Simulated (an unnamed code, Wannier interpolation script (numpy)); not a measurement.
# Strain and the Hall conductivities of FeCo, part 2 of 2

How sensitive is the Hall response of FeCo to the lattice?

unnamed code; PBEsol, plane waves, spinors with spin–orbit coupling; Wannier interpolation.

So far. Step 4 (Interpolation on dense meshes): On the meshes from coarse to fine the spin Hall component z:xy at 300 K reads -160, -229 and -154 (hbar/e) S/cm. The last step changes it by about 49 %, so the sum is not converged. Step 5 (Self-consistent run, the unnamed code): The run ends ferromagnetic, in the typed pattern.

## 7. Interpolation on dense meshes

Level of this step: Wannier interpolation of PBEsol plane-wave DFT on spinors with spin-orbit coupling, norm-conserving fully relativistic potentials; rigid bands, intrinsic parts; majority spin along the axis (Wannier interpolation script (numpy)).

The script again builds its own model from the overlaps and sums it.

Contents of berry.in:

```
seed = w
model = projections
fermi_energy = 17.95105
temperature = 300
threads = 2
electrons = 17
moments = 0.000 0.000 2.569  -0.000 0.000 1.766
meshes = 12 12 8  30 30 20  42 42 28
reduce_mesh = true
outer_window = 8.88 63.22
frozen_window = 8.88 20.95
subspace_iterations = 15
spread_steps = 150
start = atomic
broadening = 0.1
plane = -0.0 -0.5 -0.5  0 1 0  0 0 1
plane_points = 61
node_window = 0.2
node_mesh = 14
tight_binding_limit = true
bands_file = bands.tsv
path = 0 0 0  -0.5 0.5 0  -0.37454006 0.62545994 0  0.37454006 0.37454006 0  0 0 0  0 0 0.5
check_window = 1.5
```

Command:

```console
python berry.py berry.in
```

Numbers of over 12 decimals in the logs are rounded to 6 here.

The log of the run:

```text
Wannier interpolation of Berry-phase quantities

 bands 88, functions 36, k-points 144 (6 6 4), neighbours 8
 states in the outer window: 54 to 71; frozen: 20 to 24
 subspace: Omega_I = 20.8266 A^2 after 15 iterations; least singular value of the projections 7.66e-02; spread descent 45 steps; share on the trial orbitals 0.9910
 total spread 33.8205 A^2
   n      centre (A)                     spread (A^2)
   1    1.4308    0.0000    2.0170     1.3700
   2    1.4308    0.0000    2.0170     1.3931
   3    1.4308    0.0000    2.0170     1.5857
   4    1.4308    0.0000    2.0170     1.6308
   5    1.4308    0.0000    2.0170     1.5844
   6    1.4308    0.0000    2.0170     1.6425
[...]
sums are averaged over 8 operations of the point group (4 with time reversal)
 Fermi level of the model for 17 electrons at 300 K: 17.9213 eV (-30 meV from the typed one)

 bands on the path within 1.5 eV of the Fermi level: miss against the run's own, r.m.s. 6.7 meV, largest 43 meV (1189 levels)
 model ready after 24 s

 anomalous Hall conductivity at the Fermi level (S/cm)
   mesh            T = 0: yz          zx          xy    |  T: yz          zx          xy       seconds   points summed
   12   12    8          0.0         0.0      -751.4  |         0.0         0.0      -690.0       2.0      1152
   30   30   20          0.0         0.0      -940.9  |         0.0         0.0      -825.0       6.4      3888
   42   42   28          0.0         0.0      -788.1  |         0.0         0.0      -733.3      14.5      9216
 mesh 12 12 8: spin Hall z:xy x:yz y:zx     -63.2     417.9     377.0; orbital    2090.8     722.1    2449.8; Nernst   0.000   0.000   2.418
 mesh 30 30 20: spin Hall z:xy x:yz y:zx    -183.8     965.4     769.8; orbital    2010.4     870.7    2359.3; Nernst   0.000   0.000   1.791
 mesh 42 42 28: spin Hall z:xy x:yz y:zx    -127.3     837.7     447.7; orbital    1975.5     783.8    2356.7; Nernst   0.000   0.000   1.921
 without the off-diagonal position elements, mesh 30 30 20, at T:         0.0         0.0      -822.2
 largest part removed by the averaging on the shifted mesh 12 12 8 (noise of model and mesh): ahc 27, shc 199, ohc 765

 at the Fermi level, T = 300 K: states below 17.004, density of states 1.675 /eV a cell
 anomalous Nernst conductivity yz zx xy (A/(m K)):     0.000     0.000     1.921
 plasma energies xx yy zz (eV):    6.538    6.445    5.995
 spin moment of the model (muB):    0.000    0.000    4.448
 orbital moment about the atoms (muB):   0.0000   0.0000   0.1484
 spin Hall conductivity ((hbar/e) S/cm); rows current, columns field
   x         0.0        0.0        0.0
             0.0        0.0      837.7
             0.0     -328.6        0.0
   y         0.0        0.0     -393.0
             0.0        0.0        0.0
           447.7        0.0        0.0
   z         0.0     -127.3        0.0
           148.6        0.0        0.0
             0.0        0.0        0.0
 orbital (atom-centred) Hall conductivity ((hbar/e) S/cm); rows current, columns field
   x         0.0        0.0        0.0
             0.0        0.0      783.8
             0.0    -2376.1        0.0
   y         0.0        0.0    -2507.7
             0.0        0.0        0.0
          2356.7        0.0        0.0
   z         0.0     1975.5        0.0
         -1854.0        0.0        0.0
             0.0        0.0        0.0
[...]
curvature map on 61 x 61 points: largest |Omega| x y z (A^2)      148.4       34.7       42.1

 touching points of neighbouring bands within 0.2 eV: 29 found (17 s; the search isn't exhaustive)
    k (fractional)              lower band  E-EF (eV)  Chern number
   0.3066   0.3124   0.0000       16      -0.013 line or unresolved
   0.3820  -0.2041  -0.5000       17       0.052 line or unresolved
  -0.2041   0.3820  -0.5000       17       0.052 line or unresolved
  -0.3537   0.1679   0.5000       19      -0.009 line or unresolved
   0.1679  -0.3537   0.5000       19      -0.009 line or unresolved
   0.0050   0.0114   0.0000       18       0.008 line or unresolved
   0.0273   0.4990  -0.4777       16      -0.018 line or unresolved
   0.4990   0.0273  -0.4777       16      -0.018 line or unresolved
   0.2611   0.2611  -0.2517       17       0.061 line or unresolved
   0.2611   0.2611   0.2517       17       0.061 line or unresolved
   0.0900   0.2148   0.0000       18      -0.132 line or unresolved
   0.2148   0.0900   0.0000       18      -0.132 line or unresolved
  -0.4878  -0.0032  -0.5000       15      -0.152 line or unresolved
  -0.0032  -0.4878  -0.5000       15      -0.152 line or unresolved
  -0.1872   0.3758  -0.5000       18       0.054 line or unresolved
   0.3758  -0.1872  -0.5000       18       0.054 line or unresolved
   0.0957  -0.0539   0.5000       19      -0.154 line or unresolved
  -0.0539   0.0957   0.5000       19      -0.154 line or unresolved
  -0.2839   0.0043   0.0000       18       0.180 line or unresolved
   0.0043  -0.2839   0.0000       18       0.180 line or unresolved
   0.2402  -0.2402   0.1936       18       0.192       +1
  -0.2402   0.2402   0.1936       18       0.192       +1
   0.0273   0.4990   0.4777       16      -0.018 line or unresolved
   0.4990   0.0273   0.4777       16      -0.018 line or unresolved
  -0.5000  -0.5000   0.0290       15      -0.104 line or unresolved
   0.2402  -0.2402  -0.1936       18       0.192       -1
  -0.2402   0.2402  -0.1936       18       0.192       -1
   0.3610  -0.1988  -0.5000       19       0.000 line or unresolved
  -0.1988   0.3610  -0.5000       19       0.000 line or unresolved

 done after 76 s
```

Elapsed: 76 s, on 2 threads of Arm Neoverse V1, shared host; peak memory 0.72 GiB; 1.8 min of CPU time.

Counting electrons on the dense mesh moves the Fermi energy by -30 meV from the typed one; the mesh and smearing of the self-consistent run and the miss of the model all enter. All sums of the script use the moved value.

The model follows the run's bands within 1.5 eV of the Fermi energy to 6.7 meV r.m.s. and 43 meV at worst, inside the 50 and 400 meV that were set as limits.

On the meshes from coarse to fine the Hall conductivity along the spin axis at 300 K reads -690, -825 and -733 S/cm. The last step changes it by about 13 %, so the sum is not converged.

On the meshes from coarse to fine the spin Hall component z:xy at 300 K reads -63, -184 and -127 (hbar/e) S/cm. The last step changes it by about 44 %, so the sum is not converged.

## 8. The other members

The remaining members follow the same steps, on meshes that follow the cell. Their meshes and the values on the three meshes of the zone sum are listed; a run whose values don't stand shows the reason.

```
                 run  SCF mesh  Wannier mesh  finest sum  net moment (μB)  Hall value where the run is magnetic, else spin Hall, on the three meshes
 axial strain +0.080     9×9×5         6×6×3    48×48×24             4.32                                                         -695, -1658, -1252
 axial strain -0.040     9×9×6         6×6×4    42×42×28             4.36                                                           -455, -696, -683
volume strain -0.060     9×9×6         6×6×4    42×42×28             4.25                                                          -1100, -943, -834
```

## 9. Side by side

```
                 run  Hall conductivity along the spin axis (S/cm)  spin Hall conductivity ((hbar/e) S/cm)  miss along the path near the Fermi energy, r.m.s. (eV)  core-minutes
          unstrained                                          -791                                    -154                                                 0.00897            20
volume strain +0.030                                          -733                                    -127                                                 0.00674            20
 axial strain +0.080                                         -1252                                    -174                                                  0.0109            16
 axial strain -0.040                                          -683                                    -175                                                 0.00719            15
volume strain -0.060                                          -834                                     -79                                                 0.00946            14
```

The runs together. Anomalous Hall conductivity against shift of the Fermi energy, zero at the neutral filling:

```
shift of the Fermi energy (eV)  unstrained (S/cm)  volume strain +0.030 (S/cm)  axial strain +0.080 (S/cm)  axial strain -0.040 (S/cm)  volume strain -0.060 (S/cm)
                          -1.5               -369                         -170                        -729                        -909                         -827
                          -1.0               -725                         -979                        -959                        -560                         -484
                          -0.5               -696                         -544                        -528                       -1421                         -659
                           0.0               -791                         -733                       -1252                        -683                         -834
                           0.5               -186                         -206                       -80.2                        -205                         -215
                           1.0              -15.8                         -9.8                        -172                          12                         -166
                           1.5                410                          559                        -113                         297                         -7.4
```

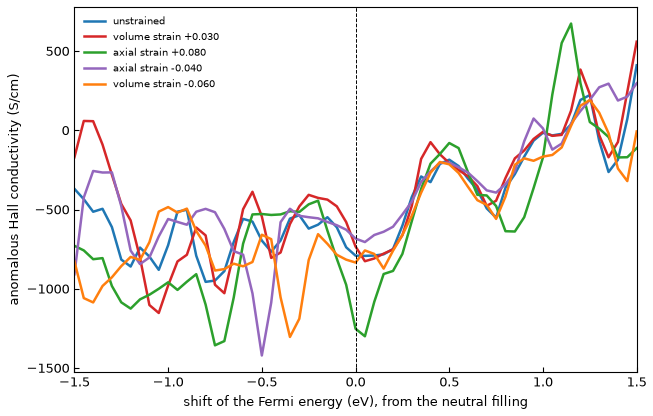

Anomalous Hall conductivity, plotted against shift of the Fermi energy.

## 10. Summary of results

| Quantity | Value |
| --- | --- |
| Hall conductivity along the spin axis, unstrained | -791 S/cm, in doubt |
| Hall conductivity along the spin axis, volume strain +0.030 | -733 S/cm, in doubt |
| Hall conductivity along the spin axis, axial strain +0.080 | -1252 S/cm, in doubt |
| Hall conductivity along the spin axis, axial strain -0.040 | -683 S/cm |
| Hall conductivity along the spin axis, volume strain -0.060 | -834 S/cm, in doubt |

What this shows: The Hall conductivity along the spin axis spans -1252 to -683, but some of these values are in doubt, so no trend is shown. Atoms moved with the cell and were not relaxed. In doubt for unstrained: the Hall value (not converged in the mesh) and the spin Hall value (not converged in the mesh; on the coarsest mesh the averaging over the point group removed a part that isn't small against it). In doubt for volume strain +0.030: the Hall value (not converged in the mesh) and the spin Hall value (not converged in the mesh; on the coarsest mesh the averaging over the point group removed a part that isn't small against it). In doubt for axial strain +0.080: the Hall value (not converged in the mesh) and the spin Hall value (not converged in the mesh; on the coarsest mesh the averaging over the point group removed a part that isn't small against it). In doubt for axial strain -0.040: the spin Hall value (on the coarsest mesh the averaging over the point group removed a part that isn't small against it). In doubt for volume strain -0.060: the Hall value (not converged in the mesh) and the spin Hall value (not converged in the mesh; on the coarsest mesh the averaging over the point group removed a part that isn't small against it). The net moments of the self-consistent runs, an atom, are 2.16 μB (unstrained), 2.18 μB (volume strain +0.030), 2.16 μB (axial strain +0.080), 2.18 μB (axial strain -0.040) and 2.12 μB (volume strain -0.060). The last mesh step of the sums reaches 406 S/cm, and differences under that aren't resolved. The key l_leaves_out is set in some of the runs alone, so the orbital Hall values in their logs rest on different operators. Some of the Wannier steps also ran the program's own minimisation, which adds to their cost and isn't used in the sums. Axial strain changes the main axis by the stated share at fixed volume. Only the intrinsic part is computed; wherever there are carriers, scattering adds side-jump and skew parts of either sign. The typed magnetic state was kept; it was not shown to be the lowest, and a real sample may order otherwise. The cell comes from a database of computed structures and need not be a phase that has been made.

[Logs and program files are shortened in this print: banners, set-up blocks, solver, clock and traceback lines can be left out without a mark of their own.]

[Logs are printed without paths, hosts, clocks, repeated set-up lines and the standing remarks that a program may print on its own settings, such as how far it seeks lower states.]

[Hosts, paths, dates, database ids (printed as entryN), source tags and the programs' standing remarks are cut or masked in the printed files.]

[Where a cell is said to come from a database of computed structures, the database is the Materials Project.]

[Lattice constants of own cells that a recipe calls measured were typed without a cited source.]
